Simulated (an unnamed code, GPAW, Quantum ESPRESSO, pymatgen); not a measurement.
**TiSb2: is the PBEsol cell converged?**

A determination of TiSb2 (doi:10.1021/ic070284p, 2007; from the Crystallography Open Database) has the symmetry I4/mcm by its coordinates and, in the standard setting, a = 6.6600 Å, c = 5.8180 Å, at 293 K. Of 1 other database entry left by a screen for date, conditions and known doubts (one for each paper, copies merged, outliers from papers on other subjects dropped), 1 agrees within 0.3 % on the edges; its volume differs by -0.4 %. The calculations give a static lattice, without the thermal and zero-point expansion that the measured cell holds, so a cell somewhat smaller than measured can be the better one. Before PBEsol is judged against this, how far do numerical settings move its result?

Calculated with the unnamed code; plane-wave DFT, scalar-relativistic, without spin-orbit coupling; levels PBEsol, program as each step says.

### 1. The structure

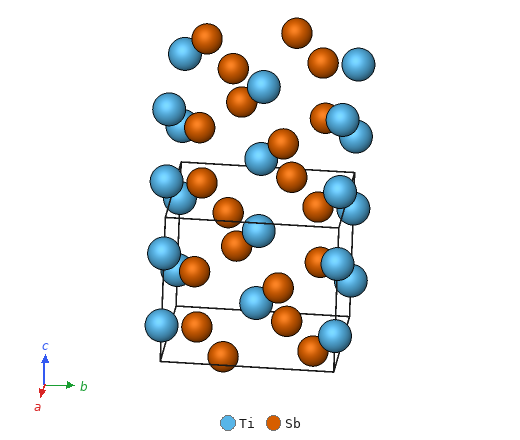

The starting structure, seen slightly off an axis (titanium blue, antimony orange). 1×1×2 cells are drawn. This picture shows the conventional cell, with its axes. Some periodic images of atoms are drawn too.

### 2. PBEsol, the base run

The work starts with PBEsol at the base settings of this series. The cutoff is 420 eV.

Contents of input.yaml:

```yaml
crystal:
  lattice:
    - [-3.33, 3.33, 2.909]
    - [3.33, -3.33, 2.909]
    - [3.33, 3.33, -2.909]
  atoms:
    - { symbol: Ti, position: [0.25, 0.25, 0.0] }
    - { symbol: Ti, position: [0.75, 0.75, 0.0] }
    - { symbol: Sb, position: [0.65156, 0.15156, 0.80312] }
    - { symbol: Sb, position: [0.15156, 0.34844, 0.5] }
    - { symbol: Sb, position: [0.34844, 0.84844, 0.19688] }
    - { symbol: Sb, position: [0.84844, 0.65156, 0.5] }
kpoints:
  mp_grid: { grid: [8, 8, 8] }
scf:
  occupations: { method: fermi_dirac, width: 0.05 }
hamiltonian:
  xc: pbesol
  pseudopotentials: { kind: paw, paw: { folder: soft_1 }, xc_functional: pbe }
relax:
  f_tol: 0.01
  max_steps: 60
  cell: { stress_tol: 0.02 }
output:
  forces: true
  stress: true
  write_density: true
  write_potential: true
  elf: true
  volumetric_format: npy
```

Run with:

```
> dft run input.yaml --threads 4 --pin off --max-ram 10240MiB --backend cpu --events-out ev --progress --plain --runs-dir out
```

Numbers of over 12 decimals in the logs are rounded to 6 here.

What it wrote:

```text
Engine: dft, aarch64-unknown-linux-gnu
Pseudopotentials: kind: paw
Pseudopotential: Ti, paw, valence charge 12, recommended cutoff 420 eV (normal), soft_1/Ti.paw
Pseudopotential: Sb, paw, valence charge 15, recommended cutoff 420 eV (normal), soft_1/Sb.paw
Functional definition: PBEsol
  exchange = pbesol_x
  correlation = pbesol_c
Crystal: 6 atoms, lattice volume = 129.030 Å³
Basis set: ecut = 420 eV, 2513 PW (Γ), exchange–correlation on 80×80×80 points (8 copies of the dense FFT grid, shifted against one another)
Bands: 51, of which v1, the nominal top of the filled ones, is band 42 counted from 1 (41 counted from 0)
Symmetry: 16 space group operations
Space group: I4/mcm (ITA 140), of the structure as read, at distance tolerance 5.1e-5 Å
k-points: 59 of 512
Non-local potential: Ti, projectors of the file, l = 0: 3, l = 1: 2, l = 2: 3, l = 3: 1
Non-local potential: Sb, projectors of the file, l = 0: 2, l = 1: 2, l = 2: 2, l = 3: 1
PAW form: soft (Blöchl's): semilocal exchange-correlation on the pseudo side does not see the compensation charge
PAW frozen core: Ti, regenerated for the run's functional, and the local potential with it (the file was generated under x = pbe(κ = 0.804, μ = 0.219515), c = pbe(β = 0.066725))
PAW frozen core: Sb, regenerated for the run's functional, and the local potential with it (the file was generated under x = pbe(κ = 0.804, μ = 0.219515), c = pbe(β = 0.066725))
PAW one-centre angular grid: Ti, 590 points (default); XC on 64 Gauss nodes
PAW one-centre angular grid: Sb, 590 points (default); XC on 64 Gauss nodes
Initial density: superposition of atomic densities (chi_scale 0.1, normalization cell, long waves kept (reshape's long-wave potential 0.00 eV rms))
Initial wavefunctions: pseudopotential atomic-orbital guess
Functional: x = pbesol(κ = 0.804, μ = 0.123457), c = pbesol(β = 0.046)
SCF iter   1: F=—  HF=-30588.923440 eV  |F-HF|=—  |Δ(HF+E_count)|=         —  Δρ=1.17e-1  dr2=4.80e1  ethr=3.10e-3  ⟨swp⟩=6.8  Hψ=10915  notcnv=0  defer=1
preconditioner: auto → Kerker (q_TF=auto, 2.540 Å⁻¹)  [metal: Δε(μ)=0.018 eV  Ē_g=18.729 eV  σ=0.050 eV  W_gap=0.09  n_scr=42 (ndim 8)  ℏωp=27.0 eV  f_vac=0.000  D(μ)=3.87/eV (n_scr^D=18)]
SCF iter   2: F=—  HF=-30585.296633 eV  |F-HF|=—  |Δ(HF+E_count)|=    3.63e0  Δρ=5.92e-2  dr2=1.48e1  ethr=3.10e-3  ⟨swp⟩=3.2  Hψ=4954  notcnv=0  defer=50
SCF iter   3: F=—  HF=-30583.358533 eV  |F-HF|=—  |Δ(HF+E_count)|=    1.94e0  Δρ=1.32e-2  dr2=7.78e-1  ethr=3.10e-3  ⟨swp⟩=3.4  Hψ=5206  notcnv=0  defer=49
SCF iter   4: F=—  HF=-30583.249454 eV  |F-HF|=—  |Δ(HF+E_count)|=   1.09e-1  Δρ=2.56e-3  dr2=8.56e-3  ethr=9.26e-4  ⟨swp⟩=2.7  Hψ=4045  notcnv=0  defer=65
SCF iter   5: F=—  HF=-30583.249811 eV  |F-HF|=—  |Δ(HF+E_count)|=   3.57e-4  Δρ=6.63e-4  dr2=7.36e-4  ethr=1.02e-5  ⟨swp⟩=2.1  Hψ=4256  notcnv=0  defer=65
SCF iter   6: F=—  HF=-30583.249692 eV  |F-HF|=—  |Δ(HF+E_count)|=   1.19e-4  Δρ=1.85e-4  dr2=6.95e-5  ethr=8.77e-7  ⟨swp⟩=2.2  Hψ=3802  notcnv=0  defer=65
SCF iter   7: F=—  HF=-30583.249674 eV  |F-HF|=—  |Δ(HF+E_count)|=   1.74e-5  Δρ=3.97e-5  dr2=2.08e-6  ethr=8.27e-8  ⟨swp⟩=2.0  Hψ=4938  notcnv=0  defer=65
SCF iter   8: F=—  HF=-30583.249674 eV  |F-HF|=—  |Δ(HF+E_count)|=   5.71e-7  Δρ=1.24e-5  dr2=2.09e-7  ethr=2.47e-9  ⟨swp⟩=2.0  Hψ=5221  notcnv=0  defer=65
SCF iter   9: F=-30583.249674 eV  HF=-30583.249674 eV  |F-HF|=2.77e-9  |Δ(HF+E_count)|=   5.36e-8  Δρ=2.56e-6  dr2=7.11e-9  ethr=1.19e-10  ⟨swp⟩=8.1  Hψ=16996  notcnv=0
SCF 1 converged in 9 iterations: F = -30583.249674 eV  dr2 = 7.11e-9
  greatest PAW one-centre occupation: 0.998 electrons in one spin orbital (limit 2), on the Ti atom at site 1 (counted from 0), in its partial waves of l = 0
relax step   1: F+E_penalty+E_count = -30583.24967386 eV  Δ(F+E_penalty+E_count) = +0.000e0 eV  max|allowed force component| = 1.199e-1 eV/Å  Δτ_max = 0.0000 Å  P = -2.230 GPa  Ω = 129.030 Å³  (9 SCF iters, dr2 threshold 1.00e-7 eV, accepted)
[...]
relax step   2: F+E_penalty+E_count = -30583.24094380 eV  Δ(F+E_penalty+E_count) = +8.730e-3 eV  max|allowed force component| = 1.631e-1 eV/Å  Δτ_max = 0.0321 Å  P = +3.042 GPa  Ω = 122.123 Å³  energy of the carried Pulay correction = +1.048e-3 eV  (7 SCF iters, dr2 threshold 6.00e-7 eV, rejected (line search))
[...]
relax step   3: F+E_penalty+E_count = -30583.28218956 eV  Δ(F+E_penalty+E_count) = -3.252e-2 eV  max|allowed force component| = 1.022e-2 eV/Å  Δτ_max = 0.0124 Å  P = -0.259 GPa  Ω = 126.121 Å³  energy of the carried Pulay correction = +4.346e-4 eV  (10 SCF iters, accepted)
[...]
relax step   4: F+E_penalty+E_count = -30583.28267508 eV  Δ(F+E_penalty+E_count) = -4.855e-4 eV  max|allowed force component| = 8.959e-3 eV/Å  Δτ_max = 0.0001 Å  P = +0.008 GPa  Ω = 125.741 Å³  energy of the carried Pulay correction = +4.920e-4 eV  (6 SCF iters, dr2 threshold 4.29e-7 eV, accepted)
[...]
relax step   5: F+E_penalty+E_count = -30583.28272355 eV  Δ(F+E_penalty+E_count) = -4.847e-5 eV  max|allowed force component| = 5.024e-3 eV/Å  Δτ_max = 0.0016 Å  P = -0.010 GPa  Ω = 125.768 Å³  energy of the carried Pulay correction = +4.879e-4 eV  (6 SCF iters, accepted)
[...]
relax step   6: F+E_penalty+E_count = -30583.28221444 eV  Δ(F+E_penalty+E_count) = +5.091e-4 eV  max|allowed force component| = 5.052e-3 eV/Å  Δτ_max = 0.0000 Å  P = -0.008 GPa  Ω = 125.768 Å³  stress off target by 1.11e-2 GPa  SCF on the basis re-selected at this cell (its energy is not comparable with the rows above)  (9 SCF iters)
basis re-selected at this cell: Δ(F+E_penalty+E_count) = +5.091e-4 eV, ΔP = +0.002 GPa vs the last step (what re-selecting the basis moved, of the pressure what is left beyond the Pulay correction that the steps carried, after the strain that the cell walked since its last selection, with what the two solves' SCF thresholds leave and, on support functions, any second-order correction that the steps lacked; it is no m [...]
SCF converged after 9 iterations
Free energy (F): -30583.282214 eV
Harris-Foulkes:  -30583.282214 eV  (|F-HF|=0.00e0)
Internal energy: -30583.269071 eV  (E = F + TS)
E sigma→0 (E₀):  -30583.275643 eV
Entropy (-TS):   -0.013144 eV (-2.191 meV/atom)
Fermi energy:    14.172540 eV
--- Per-component energies (eV) ---
  E_band       = -723.479203
  E_kinetic    = 1224.186192
  E_local      = -6995.879798  (includes V_loc(G=0)·N_el)
  E_nonlocal   = 1695.745450
  E_hartree    = 2899.190217
  E_xc         = -626.898489
  E_vxc        = -658.359766  (∫ρ·V_xc dr)
  E_paw        = -19912.749201  (= ΣΔE_a)
  E_vpaw       = -1787.552108  (= ΣTr[D̂ρ^β])
  E_aug_tail   = 0.000391  (compensation charges beyond the density's cutoff)
  E_ewald      = -8868.470023
  E_core_change = 1.606189  (= ΣΔE_core)
  E_smearing   = -0.013144  (= −TS)
  E_closure    = -0.000000  (closes the sum)
  Σ components = -30583.282214   (vs F -30583.282214, Δ=0.00e0)
--- Forces (eV/Å), atoms counted from 1 ---
  atom   1  Ti     0.00000000    -0.00000000     0.00000000
  atom   2  Ti    -0.00000000     0.00000000     0.00000000
  atom   3  Sb    -0.00505232    -0.00505232     0.00000000
  atom   4  Sb     0.00505232    -0.00505232     0.00000000
  atom   5  Sb     0.00505232     0.00505232     0.00000000
  atom   6  Sb    -0.00505232     0.00505232    -0.00000000
  max |Σ_I F_I| component: 6.94e-18 eV/Å
--- Stress (GPa, compression-positive) ---
       -0.011076       0.000000       0.000000
        0.000000      -0.011076       0.000000
        0.000000      -0.000000      -0.001626
  P = ⅓ Tr σ = -0.0079 GPa (-0.079 kbar)
--- Band table (eV; the first three rows and the last of 59) ---
  k-point 0: bands = [... 38 lower, 11.0729, 11.7036, 12.4538, 13.2499, 14.5425, 14.9873, 15.6316, 15.6316, ... 5 higher]
  k-point 1: bands = [... 38 lower, 11.6184, 11.6675, 12.3445, 13.1488, 14.7827, 15.1371, 15.4816, 15.7706, ... 5 higher]
  k-point 2: bands = [... 38 lower, 12.0798, 12.2916, 12.4135, 12.9373, 14.8679, 15.2114, 15.7197, 15.9544, ... 5 higher]
  k-point 58: bands = [... 38 lower, 13.5210, 13.5948, 13.6410, 14.7645, 14.7645, 14.8311, 14.9539, 16.1723, ... 5 higher]
--- Relaxed structure (5 steps of the walk, 4 accepted, 1 SCFs on fresh bases) ---
  F+E_penalty+E_count = -30583.28221444 eV   max|allowed force component| = 5.052e-3 eV/Å   (the final SCF, on the basis selected at the relaxed cell)
  cell:  # Å, volume = 125.7681 Å³
    - [-3.317959, 3.317959, 2.856068]
    - [3.317959, -3.317959, 2.856068]
    - [3.317959, 3.317959, -2.856068]
  atoms:
    - { symbol: Ti, position: [0.25, 0.25, 0] }
    - { symbol: Ti, position: [0.75, 0.75, 0] }
    - { symbol: Sb, position: [0.653053, 0.153053, 0.806106] }
    - { symbol: Sb, position: [0.153053, 0.346947, 0.500000] }
    - { symbol: Sb, position: [0.346947, 0.846947, 0.193894] }
    - { symbol: Sb, position: [0.846947, 0.653053, 0.500000] }
```

Run time: 38 s. Hardware: 4 threads of Arm Neoverse V1, shared host; peak memory 0.67 GiB; 2.5 min of CPU time.

The PAW files were generated with PBE; the program regenerates their frozen core and local potential for this functional.

Relaxation path:

```tsv
step	energy less that of the first step (eV)	largest force component (eV/Å)	pressure (GPa)	volume (Å³)
1	0.0000	0.1199	-2.23	129.03
2	0.0087	0.1631	3.04	122.12
3	-0.0325	0.0102	-0.26	126.12
4	-0.0330	0.0090	0.01	125.74
5	-0.0331	0.0050	-0.01	125.77
6*	-0.0325	0.0051	-0.01	125.77
```

Relaxation steps marked * repeat the geometry before them on a plane-wave basis chosen anew for their cell, so energy and pressure can jump there. Relaxation step 2 was tried and not accepted.

Forces are held to the 16 operations that the run works with; a distortion that breaks them can't arise in this run.

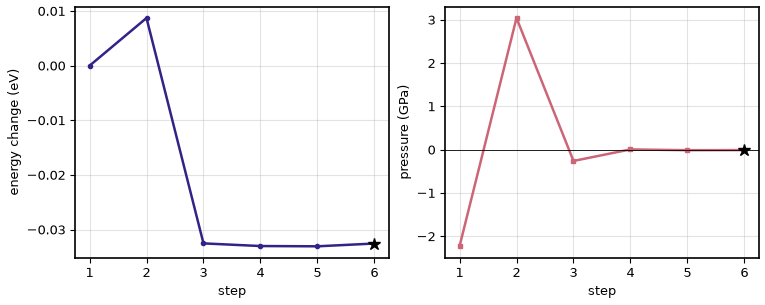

Energy and pressure along the relaxation. Stars mark steps on a basis chosen anew.

```tsv
conventional cell, symmetrised	before	after	change
a (Å)	6.660	6.636	-0.4 %
b (Å)	6.660	6.636	-0.4 %
c (Å)	5.818	5.712	-1.8 %
volume (Å³/atom)	21.51	20.96	-2.5 %
```

The atoms that moved most (Å, as changes of fractional coordinates times the final cell):

```tsv
atom	dx	dy	dz	length
Sb3	0.010	0.010	0.000	0.014
Sb6	0.010	-0.010	0.000	0.014
Sb5	-0.010	-0.010	0.000	0.014
Sb4	-0.010	0.010	0.000	0.014
```

Final coordinates:

```
Ti Sb
1.0
    -3.31796    3.31796    2.85607
     3.31796   -3.31796    2.85607
     3.31796    3.31796   -2.85607
Ti Sb
2 4
Direct
  0.25000 0.25000 0.00000
  0.75000 0.75000 0.00000
  0.65305 0.15305 0.80611
  0.15305 0.34695 0.50000
  0.34695 0.84695 0.19389
  0.84695 0.65305 0.50000
```

Conventional cell: a = 6.6359 Å (-0.36 %), c = 5.7121 Å (-1.82 %); volume 20.961 Å³ an atom.

PBEsol: volume error -2.5 %.

### 3. PBEsol, k-mesh 4×4×4

This run takes the base input with another k-mesh, to see whether the cell has converged in Brillouin-zone sampling.

Changes to input.yaml since step 2:

```diff
@@ -13,3 +13,3 @@
 kpoints:
-  mp_grid: { grid: [8, 8, 8] }
+  mp_grid: { grid: [4, 4, 4] }
 scf:
@@ -26,5 +26 @@
   stress: true
-  write_density: true
-  write_potential: true
-  elf: true
-  volumetric_format: npy
```

What it wrote:

```text
[...]
Crystal: 6 atoms, lattice volume = 129.030 Å³
Basis set: ecut = 420 eV, 2513 PW (Γ), exchange–correlation on 80×80×80 points (8 copies of the dense FFT grid, shifted against one another)
Bands: 51, of which v1, the nominal top of the filled ones, is band 42 counted from 1 (41 counted from 0)
Symmetry: 16 space group operations
[...]
k-points: 13 of 64
[...]
cell:  # Å, volume = 125.9002 Å³
    - [-3.318039, 3.318039, 2.858929]
    - [3.318039, -3.318039, 2.858929]
    - [3.318039, 3.318039, -2.858929]
  atoms:
    - { symbol: Ti, position: [0.25, 0.25, 0] }
    - { symbol: Ti, position: [0.75, 0.75, 0] }
    - { symbol: Sb, position: [0.652580, 0.152580, 0.805161] }
    - { symbol: Sb, position: [0.152580, 0.347420, 0.500000] }
    - { symbol: Sb, position: [0.347420, 0.847420, 0.194839] }
    - { symbol: Sb, position: [0.847420, 0.652580, 0.500000] }
[key lines of the parts left out:]
SCF converged after 9 iterations
Free energy (F): -30583.264287 eV
Fermi energy:    14.114574 eV
P = ⅓ Tr σ = 0.0038 GPa (0.038 kbar)
```

It took 8.9 s on 4 threads; peak memory 0.51 GiB; 33 s of CPU time.

Conventional cell: a = 6.6361 Å (-0.36 %), c = 5.7179 Å (-1.72 %); volume 20.983 Å³ an atom.

PBEsol, k-mesh 4×4×4: volume error -2.4 %, against -2.5 % for PBEsol; the edges move by 0.10 % at most.

(Part 1 of 2 ends here.)

[Logs are printed without paths, hosts, clocks, repeated set-up lines and the standing remarks that a program may print on its own settings, such as how far it seeks lower states.]

[Hosts, paths, dates, database ids (printed as entryN), source tags and the programs' standing remarks are cut or masked in the printed files.]

[Quantum ESPRESSO's closing line is left out.]

[This study's Quantum ESPRESSO runs used version 7.5.]
